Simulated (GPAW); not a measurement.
# X-ray absorption near the Pd L₃ edge of TiPd with and without a core hole

TiPd, cubic, space group Pm3̄m (No. 221), a = 3.180 Å. Nearest to the absorbing atom are eight Ti at 2.75 Å and six Pd at 3.18 Å. The Pd L₃ edge was computed with LDA in GPAW, from dipole transitions into the empty bands. Each line is drawn as a Gaussian of 2.25 eV full width that widens to 3.5 eV at 25 eV.

Both curves are for the same site and scaled to the same mean over the first 20 eV, so a change of the whole doesn't show. Each counts energy from its own Fermi level.

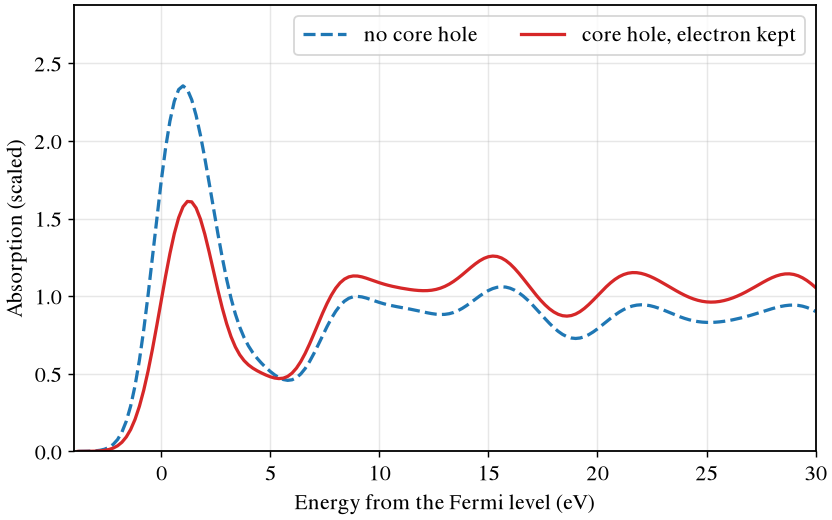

With the hole, the first 6 eV of the scaled curve hold 27 % less weight than without it. Point by point the curves differ by up to 36 % of the greatest height. In a metal the hole can pull levels below the Fermi level, where they fill and no longer absorb. Maxima lie at 1.0, 9.0, 15.6, 22.0 and 29.0 eV without the hole and at 1.3, 8.9, 15.2, 21.7 and 28.7 eV with it. A strong maximum moves from 1.0 to 1.3 eV and shrinks to 69 % of its height. The L₂ edge, which follows at higher energy, isn't included. The cell is small for a core hole: its images are 5.5 Å away.

Run times and hardware (GPAW, LDA, TiPd, cutoff 430 eV), all on 4 MPI ranks of Intel Xeon Platinum 8375C at 2.90GHz (Ice Lake), shared host:

| run | atoms | k-mesh | spectrum's k-mesh | empty bands | core hole | wall time |
| --- | --- | --- | --- | --- | --- | --- |
| SCF | 2 | 8×8×8 | – | – | – | 7.5 s |
| core-level spectrum | 2 | 11×11×11 | 8×8×8 | 33 | – | 14 s |
| core-level spectrum | 8 | 6×6×6 | 6×6×6 | 120 | XCH | 55 s |
